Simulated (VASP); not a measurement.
# The crystal structure of KCeS₂

KCeS₂ in the trigonal space group R3̄m, a = 4.209 Å and c = 21.772 Å. Cell and atoms were relaxed with PBEsol+U in VASP.

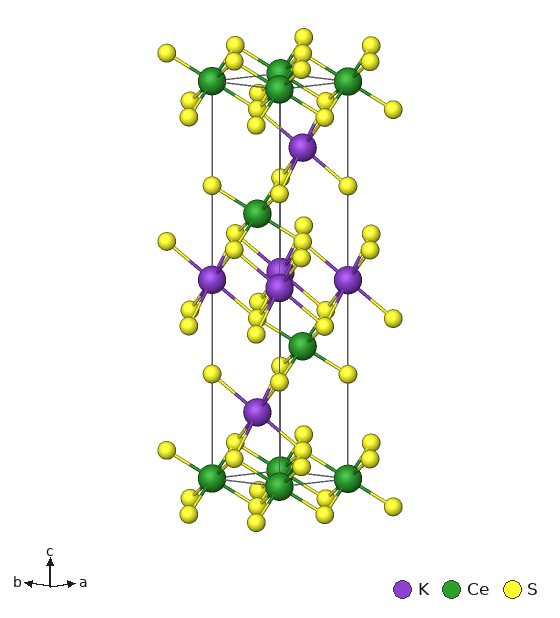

Thin lines mark the conventional cell. Atoms beyond the cell are drawn where they complete the neighbours of those inside.

**By how many S atoms is K surrounded, and in which shape?** Six S, at the corners of a distorted octahedron, 3.21 Å away.

**By how many S atoms is Ce surrounded, and in which shape?** Six S, at the corners of an octahedron, 2.87 Å away.

Run time: 10 min on 4 MPI ranks of AMD EPYC 7R43 (Zen 3), shared host (VASP, cell relaxation, PBEsol+U, spin-polarised, KCeS2, 4 atoms, k-mesh 6×6×6, cutoff 400 eV).
